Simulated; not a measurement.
# ε₂ of Bi₂Se₃ by r²SCAN, LDA and PBE

Paraguanajuatite (Bi₂Se₃), trigonal, space group R3̄m (No. 166), a = 4.143 Å and c = 28.636 Å. The same cell was run with r²SCAN, LDA and PBE on 6 × 6 × 6 k-points, for independent particles. The plot shows ε₂ for a field along the optic axis.

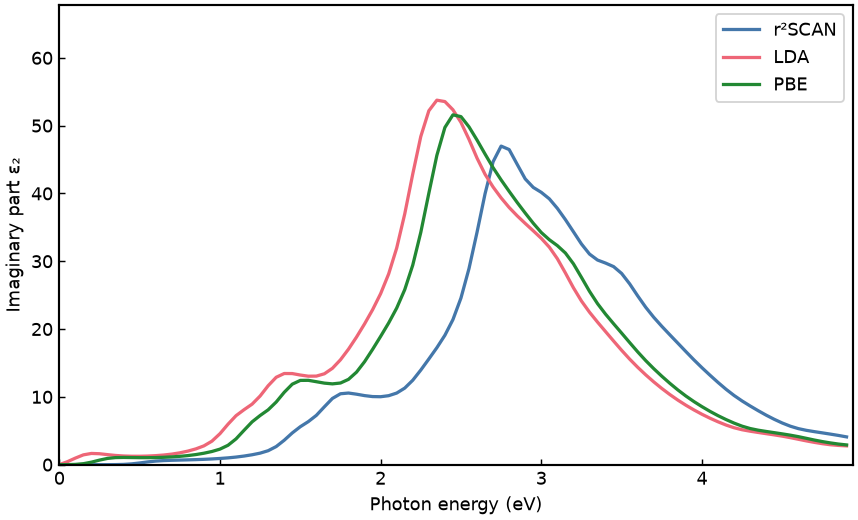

| functional | smallest vertical gap (eV) | ε∞, field along the optic axis | one peak of ε₂ (eV) |
| --- | --- | --- | --- |
| r²SCAN | 0.49 | 18.12 | 2.8 |
| LDA | 0.10 | 26.03 | 2.4 |
| PBE | 0.22 | 22.56 | 2.5 |

r²SCAN opens the widest vertical gap, 0.49 eV, 0.39 eV more than LDA, and has the lowest ε∞. Moved up by 0.40 eV, the curve of LDA stays within 16 % of the tallest peak from that of r²SCAN. Small bumps can be left over from the k-mesh. Local fields are left out. These functionals as a rule give too small a gap, while the missing spin–orbit coupling, sizeable for Bi, as a rule widens it.

Unless a measurement is named, the values are calculated.

Measured cost of the runs behind these results (SCF and optical response, Bi2Se3, 5 atoms, k-mesh 6×6×6, dense mesh 6×6×6), all on 4 threads of Arm Neoverse V1, shared host:

| level | cutoff | wall time |
| --- | --- | --- |
| PBE | 420 eV | 4.3 min |
| LDA | 420 eV | 4.4 min |
| r2SCAN | 500 eV | 5.1 min |
